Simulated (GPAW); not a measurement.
# A spectrum of BN on a coarse and a fine mesh

BN (space group P6₃mc, No. 186), a = 2.536 Å and c = 4.199 Å. Two runs with PBE in GPAW differ in the mesh of k-points alone. The plot shows ε₂ for a field across the optic axis, with Lorentzian lines of 0.24 eV full width.

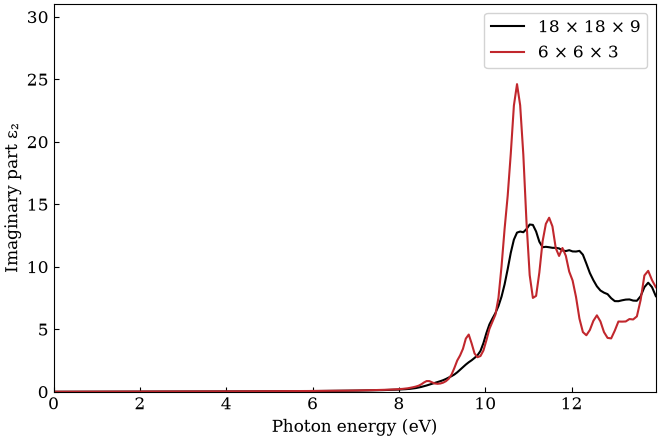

The two curves differ by up to 48 % of the tallest peak. The coarse mesh has a peak at 10.7 eV where the fine one gives less than two thirds of the height. With few points each transition shows as a line of its own, so such peaks belong largely to the sampling, not to the crystal. The dielectric constant ε∞ is less sensitive: 4.52 on the coarse mesh and 4.44 on the fine one.

BN forms this wurtzite structure only under pressure.

Values given without a source come from calculations.

Measured cost of this study's runs, whether or not they are used above (GPAW, PBE, BN, 4 atoms, cutoff 550 eV), all on 1 thread of Arm Neoverse V1, shared host:

| run | k-mesh | local-field cutoff | wall time |
| --- | --- | --- | --- |
| SCF | 12×12×6 | – | 17 s |
| states at fixed density | 6×6×3 | – | 6.5 s |
| dielectric function | 6×6×3 | 70 eV | 2.6 s |
| states at fixed density | 18×18×9 | – | 85 s |
| dielectric function | 18×18×9 | 70 eV | 13 s |

Each time is that of one step. Some steps read the files of earlier runs, which need not all be listed here.
